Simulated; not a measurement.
# HfF5: what a guessed cell relaxes into, part 2 of 3

Where does this trial cell of HfF5 go when cell and atoms are let free?

DFT PBE, scalar-relativistic, plane waves, PAW.

## 3. A loose first relaxation

input.yaml

```yaml
crystal:
  lattice:
    - [4.28796603, 0.0, 0.0]
    - [-2.14398302, 3.71348751, 0.0]
    - [0.0, 0.0, 4.6030939]
  atoms:
    - { symbol: Hf, position: [0.0, 0.0, 0.5] }
    - { symbol: F, position: [0.0, 0.33176631, 0.0] }
    - { symbol: F, position: [0.66823369, 0.66823369, 0.0] }
    - { symbol: F, position: [0.33176631, 0.0, 0.0] }
    - { symbol: F, position: [0.66666667, 0.33333333, 0.5] }
    - { symbol: F, position: [0.33333333, 0.66666667, 0.5] }
basis:
  ecutwfc: 420
kpoints:
  mp_grid: { grid: [6, 6, 4] }
hamiltonian:
  xc: pbe
scf:
  occupations: { method: gaussian, width: 0.1 }
  lower_state_search: "off"
output:
  forces: true
  stress: true
  eigenvalues: true
relax:
  adjacent_minimum: "off"
  f_tol: 0.04
  max_steps: 70
  cell: { stress_tol: 0.4 }
```

On the command line:

```console
dft run input.yaml --threads 1 --pin off --max-ram 2560MiB --backend cpu --events-out ev --progress --plain --runs-dir out
```

Standard output:

```text
Warning: RAYON_NUM_THREADS=1 ignored (pool sized by the plan → 1); use --threads N
Engine: dft, x86_64-unknown-linux-gnu
Pseudopotentials: kind: paw
Pseudopotential: Hf, paw, valence charge 26, recommended cutoff 420 eV (normal), Hf.paw
Pseudopotential: F, paw, valence charge 7, recommended cutoff 420 eV (normal), F.paw
Functional definition: PBE
  parameter kappa = 0.804
  parameter beta = 0.06672455060314922
  exchange = pbe_x(kappa = kappa, mu = beta*pi^2/3)
  correlation = pbe_c(beta = beta)
Crystal: 6 atoms, lattice volume = 73.296 Å³
Basis set: ecut = 420 eV, 1437 PW (Γ), exchange–correlation on 60×60×64 points (8 copies of the dense FFT grid, shifted against one another)
Bands: 37, of which v1, the nominal top of the filled ones, is band 31 counted from 1 (30 counted from 0)
Symmetry: 12 space group operations
Space group: P-62m (ITA 189), of the structure as read, at distance tolerance 4.2e-5 Å
k-points: 21 of 144 (time reversal used)
Non-local potential: Hf, projectors of the file, l = 0: 3, l = 1: 2, l = 2: 2, l = 3: 3
Non-local potential: F, projectors of the file, l = 0: 2, l = 1: 2, l = 2: 1
PAW form: soft (Blöchl's): semilocal exchange-correlation on the pseudo side does not see the compensation charge
PAW one-centre angular grid: Hf, 590 points (default); XC on 64 Gauss nodes
PAW one-centre angular grid: F, 110 points (default); XC on 64 Gauss nodes
Initial density: superposition of atomic densities (neutral atoms: chi_scale 0, normalization atom), corrected by the library's trained network
Initial wavefunctions: pseudopotential atomic-orbital guess
Functional: x = pbe(κ = 0.804, μ = 0.2195149727645171), c = pbe(β = 0.06672455060314922)
SCF iter   1: F=—  HF=-19761.934791 eV  |F-HF|=—  |Δ(HF+E_count)|=         —  Δρ=1.61e-2  dr2=2.63e-1  ethr=1.77e-3  ⟨swp⟩=4.8  Hψ=2543  notcnv=0
preconditioner: auto → LDOS  [metal: Δε(μ)=0.012 eV  Ē_g=14.981 eV  σ=0.100 eV  W_gap=0.07  n_scr=20 (ndim 8)  ℏωp=33.3 eV  f_vac=0.016  D(μ)=4.79/eV (n_scr^D=58)  β→1.0]
SCF iter   2: F=—  HF=-19761.920431 eV  |F-HF|=—  |Δ(HF+E_count)|=   1.44e-2  Δρ=2.12e-2  dr2=2.49e-1  ethr=4.32e-4  ⟨swp⟩=2.4  Hψ=1509  notcnv=0  defer=24
SCF iter   3: F=—  HF=-19761.863309 eV  |F-HF|=—  |Δ(HF+E_count)|=   5.71e-2  Δρ=4.93e-3  dr2=1.25e-2  ethr=4.08e-4  ⟨swp⟩=2.0  Hψ=1400  notcnv=0  defer=21
SCF iter   4: F=—  HF=-19761.860899 eV  |F-HF|=—  |Δ(HF+E_count)|=   2.41e-3  Δρ=2.57e-3  dr2=3.81e-3  ethr=2.05e-5  ⟨swp⟩=2.0  Hψ=1370  notcnv=0  defer=21
SCF iter   5: F=—  HF=-19761.860105 eV  |F-HF|=—  |Δ(HF+E_count)|=   7.94e-4  Δρ=7.40e-4  dr2=2.94e-4  ethr=6.24e-6  ⟨swp⟩=2.0  Hψ=889  notcnv=0  defer=21
SCF iter   6: F=—  HF=-19761.860023 eV  |F-HF|=—  |Δ(HF+E_count)|=   8.22e-5  Δρ=1.98e-4  dr2=2.00e-5  ethr=4.83e-7  ⟨swp⟩=2.0  Hψ=1147  notcnv=0  defer=21
SCF iter   7: F=—  HF=-19761.859527 eV  |F-HF|=—  |Δ(HF+E_count)|=   4.97e-4  Δρ=3.56e-5  dr2=4.56e-7  ethr=3.27e-8  ⟨swp⟩=2.0  Hψ=1303  notcnv=0  defer=21
SCF iter   8: F=-19761.859527 eV  HF=-19761.859527 eV  |F-HF|=2.94e-8  |Δ(HF+E_count)|=   7.86e-7  Δρ=6.16e-6  dr2=1.06e-8  ethr=1.64e-10  ⟨swp⟩=8.8  Hψ=3296  notcnv=0
SCF 1 converged in 8 iterations: F = -19761.859527 eV  dr2 = 1.06e-8
relax step   1: F+E_penalty+E_count = -19761.85952742 eV  Δ(F+E_penalty+E_count) = +0.000e0 eV  max|allowed force component| = 1.368e0 eV/Å  Δτ_max = 0.0000 Å  P = -25.059 GPa  Ω = 73.296 Å³  (8 SCF iters, dr2 threshold 1.00e-7 eV, accepted)
Crystal: 6 atoms, lattice volume = 65.804 Å³
Basis set: ecut = 420 eV, 1257 PW (Γ), exchange–correlation on 60×60×64 points (8 copies of the dense FFT grid, shifted against one another)
Initial density: handed on by an earlier stage of this run
Initial wavefunctions: those handed on with the density
iter 1 solved again at ethr=7.89e-4 eV; its pass at ethr=3.10e-3 eV (dr2=4.82e-1 eV) is discarded
SCF iter   1: F=—  HF=-19763.382360 eV  |F-HF|=—  |Δ(HF+E_count)|=         —  Δρ=2.27e-2  dr2=4.77e-1  ethr=7.89e-4  ⟨swp⟩=1.0  Hψ=3510  notcnv=0
preconditioner: auto → Kerker (q_TF=auto, 2.694 Å⁻¹)  [metal: Δε(μ)=0.020 eV  Ē_g=15.684 eV  σ=0.100 eV  W_gap=0.11  n_scr=20 (ndim 8)  ℏωp=35.2 eV  f_vac=0.002  D(μ)=4.47/eV (n_scr^D=58)]
SCF iter   2: F=—  HF=-19763.308520 eV  |F-HF|=—  |Δ(HF+E_count)|=   7.38e-2  Δρ=1.22e-2  dr2=1.98e-1  ethr=7.83e-4  ⟨swp⟩=2.0  Hψ=897  notcnv=0
SCF iter   3: F=—  HF=-19763.256802 eV  |F-HF|=—  |Δ(HF+E_count)|=   5.17e-2  Δρ=4.24e-3  dr2=3.12e-2  ethr=3.24e-4  ⟨swp⟩=2.0  Hψ=1365  notcnv=0
SCF iter   4: F=—  HF=-19763.244423 eV  |F-HF|=—  |Δ(HF+E_count)|=   1.24e-2  Δρ=2.94e-3  dr2=9.04e-3  ethr=5.11e-5  ⟨swp⟩=2.0  Hψ=1129  notcnv=0
SCF iter   5: F=—  HF=-19763.242645 eV  |F-HF|=—  |Δ(HF+E_count)|=   1.78e-3  Δρ=1.05e-3  dr2=1.51e-3  ethr=1.48e-5  ⟨swp⟩=2.2  Hψ=1208  notcnv=0
SCF iter   6: F=—  HF=-19763.242078 eV  |F-HF|=—  |Δ(HF+E_count)|=   5.67e-4  Δρ=4.78e-4  dr2=4.08e-4  ethr=2.47e-6  ⟨swp⟩=3.0  Hψ=1537  notcnv=0
SCF iter   7: F=—  HF=-19763.241700 eV  |F-HF|=—  |Δ(HF+E_count)|=   3.78e-4  Δρ=2.16e-4  dr2=8.43e-5  ethr=6.69e-7  ⟨swp⟩=2.1  Hψ=1267  notcnv=0
SCF iter   8: F=—  HF=-19763.241665 eV  |F-HF|=—  |Δ(HF+E_count)|=   3.53e-5  Δρ=7.86e-5  dr2=5.59e-6  ethr=1.38e-7  ⟨swp⟩=2.1  Hψ=1217  notcnv=0
SCF iter   9: F=—  HF=-19763.241664 eV  |F-HF|=—  |Δ(HF+E_count)|=   6.22e-7  Δρ=3.60e-5  dr2=7.94e-7  ethr=9.17e-9  ⟨swp⟩=2.0  Hψ=1345  notcnv=0
SCF iter  10: F=-19763.241664 eV  HF=-19763.241664 eV  |F-HF|=5.95e-8  |Δ(HF+E_count)|=   1.17e-7  Δρ=1.53e-5  dr2=1.40e-7  ethr=9.84e-10  ⟨swp⟩=7.2  Hψ=3255  notcnv=0
SCF 2 converged in 10 iterations: F = -19763.241664 eV  dr2 = 1.40e-7
relax step   2: F+E_penalty+E_count = -19763.24166390 eV  Δ(F+E_penalty+E_count) = -1.382e0 eV  max|allowed force component| = 8.228e-1 eV/Å  Δτ_max = 0.0677 Å  P = -18.077 GPa  Ω = 65.804 Å³  energy of the carried Pulay correction = +4.249e-2 eV  (10 SCF iters, dr2 threshold 6.00e-7 eV, accepted)
Crystal: 6 atoms, lattice volume = 60.563 Å³
Basis set: ecut = 420 eV, 1177 PW (Γ), exchange–correlation on 60×60×64 points (8 copies of the dense FFT grid, shifted against one another)
iter 1 solved again at ethr=4.25e-4 eV; its pass at ethr=3.10e-3 eV (dr2=2.59e-1 eV) is discarded
SCF iter   1: F=—  HF=-19764.025537 eV  |F-HF|=—  |Δ(HF+E_count)|=         —  Δρ=1.61e-2  dr2=2.58e-1  ethr=4.25e-4  ⟨swp⟩=1.0  Hψ=3607  notcnv=0
preconditioner: auto → Kerker (q_TF=auto, 2.732 Å⁻¹)  [metal: Δε(μ)=0.022 eV  Ē_g=16.428 eV  σ=0.100 eV  W_gap=0.12  n_scr=20 (ndim 8)  ℏωp=36.7 eV  f_vac=0.001  D(μ)=4.75/eV (n_scr^D=58)]
SCF iter   2: F=—  HF=-19763.982282 eV  |F-HF|=—  |Δ(HF+E_count)|=   4.33e-2  Δρ=9.51e-3  dr2=1.20e-1  ethr=4.22e-4  ⟨swp⟩=2.0  Hψ=847  notcnv=0
SCF iter   3: F=—  HF=-19763.941538 eV  |F-HF|=—  |Δ(HF+E_count)|=   4.07e-2  Δρ=3.09e-3  dr2=1.21e-2  ethr=1.97e-4  ⟨swp⟩=2.3  Hψ=1206  notcnv=0
SCF iter   4: F=—  HF=-19763.938808 eV  |F-HF|=—  |Δ(HF+E_count)|=   2.73e-3  Δρ=1.16e-3  dr2=1.51e-3  ethr=1.98e-5  ⟨swp⟩=2.4  Hψ=1358  notcnv=0
SCF iter   5: F=—  HF=-19763.938390 eV  |F-HF|=—  |Δ(HF+E_count)|=   4.18e-4  Δρ=1.01e-3  dr2=8.12e-4  ethr=2.48e-6  ⟨swp⟩=2.7  Hψ=1618  notcnv=0
SCF iter   6: F=—  HF=-19763.937821 eV  |F-HF|=—  |Δ(HF+E_count)|=   5.69e-4  Δρ=3.94e-4  dr2=2.45e-4  ethr=1.33e-6  ⟨swp⟩=2.0  Hψ=1117  notcnv=0
SCF iter   7: F=—  HF=-19763.937585 eV  |F-HF|=—  |Δ(HF+E_count)|=   2.36e-4  Δρ=1.52e-4  dr2=3.90e-5  ethr=4.01e-7  ⟨swp⟩=2.5  Hψ=1332  notcnv=0
SCF iter   8: F=—  HF=-19763.937562 eV  |F-HF|=—  |Δ(HF+E_count)|=   2.23e-5  Δρ=4.16e-5  dr2=2.01e-6  ethr=6.39e-8  ⟨swp⟩=2.0  Hψ=1350  notcnv=0
SCF iter   9: F=-19763.937562 eV  HF=-19763.937562 eV  |F-HF|=9.91e-8  |Δ(HF+E_count)|=   4.94e-7  Δρ=1.71e-5  dr2=2.92e-7  ethr=9.84e-10  ⟨swp⟩=8.5  Hψ=3932  notcnv=0
SCF 3 converged in 9 iterations: F = -19763.937562 eV  dr2 = 2.92e-7
relax step   3: F+E_penalty+E_count = -19763.93756178 eV  Δ(F+E_penalty+E_count) = -6.959e-1 eV  max|allowed force component| = 2.328e-1 eV/Å  Δτ_max = 0.0414 Å  P = -9.173 GPa  Ω = 60.563 Å³  energy of the carried Pulay correction = +7.504e-2 eV  (9 SCF iters, dr2 threshold 6.00e-7 eV, accepted)
[... from here on, the SCF cycles and remarks between the steps are left out ...]
relax step   4: F+E_penalty+E_count = -19764.16916575 eV  Δ(F+E_penalty+E_count) = -2.316e-1 eV  max|allowed force component| = 9.332e-2 eV/Å  Δτ_max = 0.0098 Å  P = +0.661 GPa  Ω = 56.755 Å³  energy of the carried Pulay correction = +1.004e-1 eV  (9 SCF iters, dr2 threshold 6.00e-7 eV, accepted)
relax step   5: F+E_penalty+E_count = -19764.17568939 eV  Δ(F+E_penalty+E_count) = -6.524e-3 eV  max|allowed force component| = 6.521e-2 eV/Å  Δτ_max = 0.0136 Å  P = +0.495 GPa  Ω = 57.078 Å³  energy of the carried Pulay correction = +9.815e-2 eV  (7 SCF iters, dr2 threshold 6.00e-7 eV, accepted)
relax step   6: F+E_penalty+E_count = -19764.18445186 eV  Δ(F+E_penalty+E_count) = -8.762e-3 eV  max|allowed force component| = 9.859e-2 eV/Å  Δτ_max = 0.0119 Å  P = +0.248 GPa  Ω = 57.568 Å³  energy of the carried Pulay correction = +9.483e-2 eV  (8 SCF iters, dr2 threshold 6.00e-7 eV, accepted)
relax step   7: F+E_penalty+E_count = -19764.19473633 eV  Δ(F+E_penalty+E_count) = -1.028e-2 eV  max|allowed force component| = 8.110e-2 eV/Å  Δτ_max = 0.0095 Å  P = +0.565 GPa  Ω = 58.088 Å³  energy of the carried Pulay correction = +9.133e-2 eV  (9 SCF iters, dr2 threshold 6.00e-7 eV, accepted)
relax step   8: F+E_penalty+E_count = -19764.21684815 eV  Δ(F+E_penalty+E_count) = -2.211e-2 eV  max|allowed force component| = 1.363e-1 eV/Å  Δτ_max = 0.0129 Å  P = +1.454 GPa  Ω = 58.738 Å³  energy of the carried Pulay correction = +8.699e-2 eV  (8 SCF iters, dr2 threshold 6.00e-7 eV, accepted)
relax step   9: F+E_penalty+E_count = -19764.21040743 eV  Δ(F+E_penalty+E_count) = +6.441e-3 eV  max|allowed force component| = 2.467e-1 eV/Å  Δτ_max = 0.0215 Å  P = +3.687 GPa  Ω = 59.837 Å³  energy of the carried Pulay correction = +7.976e-2 eV  (8 SCF iters, dr2 threshold 6.00e-7 eV, accepted)
relax step  10: F+E_penalty+E_count = -19764.22836288 eV  Δ(F+E_penalty+E_count) = -1.796e-2 eV  max|allowed force component| = 1.639e-1 eV/Å  Δτ_max = 0.0195 Å  P = -1.616 GPa  Ω = 60.465 Å³  energy of the carried Pulay correction = +7.567e-2 eV  (8 SCF iters, dr2 threshold 6.00e-7 eV, accepted)
relax step  11: F+E_penalty+E_count = -19764.23596260 eV  Δ(F+E_penalty+E_count) = -7.600e-3 eV  max|allowed force component| = 8.544e-3 eV/Å  Δτ_max = 0.0072 Å  P = +0.042 GPa  Ω = 60.178 Å³  energy of the carried Pulay correction = +7.754e-2 eV  (7 SCF iters, dr2 threshold 6.00e-7 eV, accepted)
relax step  12: F+E_penalty+E_count = -19764.23410861 eV  Δ(F+E_penalty+E_count) = +1.854e-3 eV  max|allowed force component| = 1.063e-2 eV/Å  Δτ_max = 0.0000 Å  P = -0.133 GPa  Ω = 60.178 Å³  stress off target by 1.27e0 GPa  SCF on the basis re-selected at this cell (its energy is not comparable with the rows above)  (7 SCF iters)
relax step  13: F+E_penalty+E_count = -19764.23470616 eV  Δ(F+E_penalty+E_count) = -5.975e-4 eV  max|allowed force component| = 1.326e-2 eV/Å  Δτ_max = 0.0033 Å  P = +0.080 GPa  Ω = 60.503 Å³  energy of the carried Pulay correction = -2.048e-3 eV  (7 SCF iters, dr2 threshold 6.00e-7 eV, accepted)
iter 1 solved again at ethr=1.64e-7 eV; its pass at ethr=3.10e-3 eV (dr2=1.00e-4 eV) is discarded
SCF iter   1: F=—  HF=-19764.237858 eV  |F-HF|=—  |Δ(HF+E_count)|=         —  Δρ=1.55e-4  dr2=2.06e-6  ethr=1.64e-7  ⟨swp⟩=3.1  Hψ=4552  notcnv=0
preconditioner: auto → LDOS  [metal: Δε(μ)=0.018 eV  Ē_g=17.081 eV  σ=0.100 eV  W_gap=0.10  n_scr=20 (ndim 8)  ℏωp=36.7 eV  f_vac=0.023  D(μ)=7.75/eV (n_scr^D=118)  β→1.0]
SCF iter   2: F=—  HF=-19764.237698 eV  |F-HF|=—  |Δ(HF+E_count)|=   1.60e-4  Δρ=6.11e-5  dr2=1.26e-6  ethr=3.38e-9  ⟨swp⟩=2.0  Hψ=1424  notcnv=0
SCF iter   3: F=—  HF=-19764.237698 eV  |F-HF|=—  |Δ(HF+E_count)|=   2.79e-7  Δρ=1.55e-5  dr2=1.00e-7  ethr=2.07e-9  ⟨swp⟩=2.0  Hψ=1389  notcnv=0
SCF iter   4: F=—  HF=-19764.237698 eV  |F-HF|=—  |Δ(HF+E_count)|=   1.00e-8  Δρ=7.13e-6  dr2=2.43e-8  ethr=1.64e-10  ⟨swp⟩=2.1  Hψ=1257  notcnv=0
SCF iter   5: F=—  HF=-19764.237698 eV  |F-HF|=—  |Δ(HF+E_count)|=   3.99e-9  Δρ=5.50e-6  dr2=1.61e-8  ethr=3.98e-11  ⟨swp⟩=2.0  Hψ=1113  notcnv=0
SCF iter   6: F=—  HF=-19764.237698 eV  |F-HF|=—  |Δ(HF+E_count)|=  1.13e-10  Δρ=4.21e-6  dr2=1.03e-8  ethr=2.64e-11  ⟨swp⟩=1.0  Hψ=777  notcnv=0
SCF iter   7: F=-19764.237698 eV  HF=-19764.237698 eV  |F-HF|=1.10e-9  |Δ(HF+E_count)|=  6.37e-10  Δρ=1.70e-6  dr2=1.54e-9  ethr=6.30e-12  ⟨swp⟩=3.0  Hψ=2636  notcnv=0
SCF 14 converged in 7 iterations: F = -19764.237698 eV  dr2 = 1.54e-9
relax step  14: F+E_penalty+E_count = -19764.23769782 eV  Δ(F+E_penalty+E_count) = -2.992e-3 eV  max|allowed force component| = 1.311e-2 eV/Å  Δτ_max = 0.0000 Å  P = +0.162 GPa  Ω = 60.503 Å³  stress off target by 2.70e-1 GPa  SCF on the basis re-selected at this cell (its energy is not comparable with the rows above)  (7 SCF iters)
basis re-selected at this cell: Δ(F+E_penalty+E_count) = -2.992e-3 eV, ΔP = +0.082 GPa vs the last step (what re-selecting the basis moved, of the pressure what is left beyond the Pulay correction that the steps carried, after the strain that the cell walked since its last selection, with what the two solves' SCF thresholds leave and, on support functions, any second-order correction that the steps lacked; it is no measure of the basis error at this ecutwfc). This SCF's stress stands 2.70e-1 GPa from its target on what of the cell is left free (relax.cell.stress_tol is 4.00e-1 GPa) and its largest allowed force component is 1.31e-2 eV/Å (relax.f_tol is 4.00e-2 eV/Å): within both
SCF converged after 7 iterations
Free energy (F): -19764.237698 eV
Harris-Foulkes:  -19764.237698 eV  (|F-HF|=1.10e-9)
Internal energy: -19764.198964 eV  (E = F + TS)
E sigma→0 (E₀):  -19764.218331 eV
Entropy (-TS):   -0.038734 eV (-6.456 meV/atom)
Fermi energy:    8.120406 eV
--- Per-component energies (eV) ---
  E_band       = -236.210234
  E_kinetic    = 1438.551945
  E_local      = -8117.933381  (includes V_loc(G=0)·N_el)
  E_nonlocal   = -876.447464
  E_hartree    = 3492.091468
  E_xc         = -693.329698
  E_vxc        = -770.319033  (∫ρ·V_xc dr)
  E_paw        = -7924.017486  (= ΣΔE_a)
  E_vpaw       = 1105.744614  (= ΣTr[D̂ρ^β])
  E_aug_tail   = 0.010193  (compensation charges beyond the density's cutoff)
  E_ewald      = -7083.124542
  E_smearing   = -0.038734  (= −TS)
  E_closure    = 0.000000  (closes the sum)
  Σ components = -19764.237698   (vs F -19764.237698, Δ=0.00e0)
--- Forces (eV/Å), atoms counted from 1 ---
  atom   1  Hf     0.00000000    -0.00000000     0.00000000
  atom   2  F      0.00655434    -0.01135245     0.00000000
  atom   3  F      0.00655434     0.01135245     0.00000000
  atom   4  F     -0.01310869    -0.00000000     0.00000000
  atom   5  F      0.00000000    -0.00000000     0.00000000
  atom   6  F     -0.00000000     0.00000000     0.00000000
  max |Σ_I F_I| component: 1.39e-17 eV/Å
--- Stress (GPa, compression-positive) ---
        0.108797      -0.000000       0.000000
       -0.000000       0.108797       0.000000
        0.000000       0.000000       0.269669
  P = ⅓ Tr σ = 0.1624 GPa (1.624 kbar)
--- Band table (eV; the first three rows and the last of 21) ---
  k-point 0: bands = ["-53.2447", "-21.8351", "-21.8351", "-21.5904", "-14.2078", "-12.3163", "-12.3163", "-12.0804", "-11.8262", "-3.2223", "-3.2178", "-3.1733", "-3.1733", "-3.1253", "-3.1253", "-3.1150", "3.4898", "3.9157", "3.9157", "4.2126", "4.6361", "4.6361", "6.3156", "6.3156", "6.7441", "6.9745", "6.9745", "7.1570", "7.9079", "7.9079", "7.9954", "13.6277", "14.6512", "14.6512", "15.6049", "15.6049", "17.6096"]
  k-point 1: bands = ["-53.2416", "-21.8174", "-21.8006", "-21.8006", "-13.7199", "-12.4237", "-12.4237", "-12.2012", "-11.8099", "-3.2243", "-3.2173", "-3.1715", "-3.1715", "-3.1302", "-3.1275", "-3.1275", "3.2574", "3.6126", "3.6126", "4.8338", "5.2248", "5.2248", "5.7824", "6.1068", "6.1068", "7.1864", "7.1864", "7.3212", "7.8211", "7.8211", "8.1345", "13.6534", "14.4605", "14.4605", "15.7185", "15.7185", "18.5334"]
  k-point 2: bands = ["-53.2385", "-22.0266", "-21.7656", "-21.7656", "-13.0483", "-12.5306", "-12.5306", "-12.5276", "-11.7934", "-3.2265", "-3.2167", "-3.1557", "-3.1557", "-3.1450", "-3.1450", "-3.1438", "3.8235", "3.8235", "4.0128", "4.0500", "4.7653", "4.7653", "5.3162", "6.2007", "6.2007", "7.2475", "7.6872", "7.6872", "7.7491", "7.7491", "8.6180", "13.4123", "14.7204", "14.7204", "15.2190", "15.2190", "20.0062"]
  k-point 20: bands = ["-53.2382", "-22.0166", "-21.7850", "-21.7850", "-12.7603", "-12.7081", "-12.7081", "-12.1205", "-12.1205", "-3.2303", "-3.2299", "-3.1580", "-3.1580", "-3.1443", "-3.1443", "-3.1393", "2.8716", "4.3143", "4.3143", "4.7034", "4.7034", "4.7412", "6.3084", "6.6959", "6.6959", "6.9782", "6.9782", "7.2911", "7.4905", "7.9905", "7.9905", "13.6545", "13.6545", "14.6134", "15.1087", "15.1087", "20.3662"]
--- Relaxed structure (12 steps of the walk, 12 accepted, 2 SCFs on fresh bases) ---
  F+E_penalty+E_count = -19764.23769782 eV   max|allowed force component| = 1.311e-2 eV/Å   (the final SCF, on the basis selected at the relaxed cell)
  cell:  # Å, volume = 60.5030 Å³
    - [4.453378637332575, 2.9981108383908836e-9, 0.0]
    - [-2.2266893212627275, 3.85673903110188, 0.0]
    - [0.0, 0.0, 3.5226313076003115]
  atoms:
    - { symbol: Hf, position: [-1.6748683551059985e-19, 2.156541069559926e-21, 0.5] }
    - { symbol: F, position: [0.0, 0.2899057113292523, 0.0] }
    - { symbol: F, position: [0.7100942886707479, 0.710094288670748, 0.0] }
    - { symbol: F, position: [0.28990571132925225, 4.78703710029519e-18, 0.0] }
    - { symbol: F, position: [0.6666666666666666, 0.33333333333333337, 0.5] }
    - { symbol: F, position: [0.3333333333333333, 0.6666666666666666, 0.5] }
```

Run time: 88 s. Hardware: 1 thread of Intel Xeon Platinum 8259CL at 2.50GHz (Skylake/Cascade Lake), shared host; peak memory 0.44 GiB.

Step by step:

| step | E - E(step 1) (eV/cell) | largest force component (eV/Å) | pressure (GPa) | volume (Å³) |
| --- | --- | --- | --- | --- |
| 1 | 0.0000 | 1.3678 | -25.06 | 73.30 |
| 2 | -1.3821 | 0.8228 | -18.08 | 65.80 |
| 3 | -2.0780 | 0.2328 | -9.17 | 60.56 |
| 4 | -2.3096 | 0.0933 | 0.66 | 56.76 |
| 5 | -2.3162 | 0.0652 | 0.49 | 57.08 |
| 6 | -2.3249 | 0.0986 | 0.25 | 57.57 |
| 7 | -2.3352 | 0.0811 | 0.57 | 58.09 |
| 8 | -2.3573 | 0.1363 | 1.45 | 58.74 |
| 9 | -2.3509 | 0.2467 | 3.69 | 59.84 |
| 10 | -2.3688 | 0.1639 | -1.62 | 60.47 |
| 11 | -2.3764 | 0.0085 | 0.04 | 60.18 |
| 12 | -2.3746 | 0.0106 | -0.13 | 60.18 |
| 13 | -2.3752 | 0.0133 | 0.08 | 60.50 |
| 14 | -2.3782 | 0.0131 | 0.16 | 60.50 |

Step 1 is the start. Steps 12, 14 each repeat the geometry before them on a plane-wave basis chosen anew, so the energy can jump there without any move. The walk judges its steps with a correction for the finite basis (Pulay term) that this column leaves out, so accepted steps can climb here and lower ones be refused.

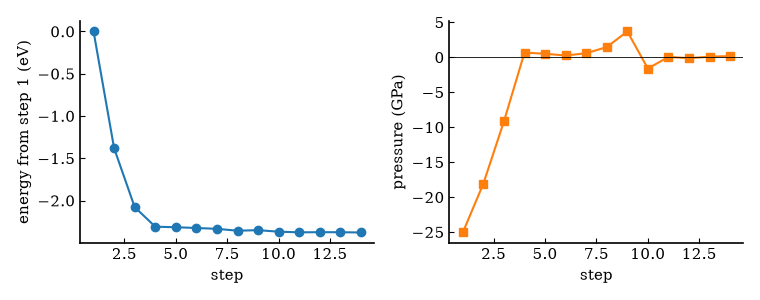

Energy and pressure along the relaxation.

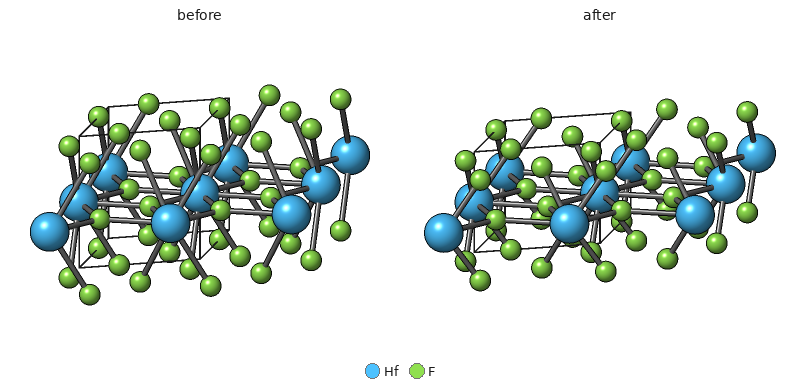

Before and after, at one scale.

|  | before | after | change |
| --- | --- | --- | --- |
| a (Å) | 4.288 | 4.453 | +3.9 % |
| b (Å) | 4.288 | 4.453 | +3.9 % |
| c (Å) | 4.603 | 3.523 | -23.5 % |
| volume (Å³/atom) | 12.22 | 10.08 | -17.5 % |
| shortest distance (Å) | 2.464 | 2.184 | -11.4 % |
| space group (0.01 Å) | P-62m | P-62m | same |

The run keeps the 12 symmetry operations of the start, so it could not have lowered the symmetry.

[end of part 2 of 3]
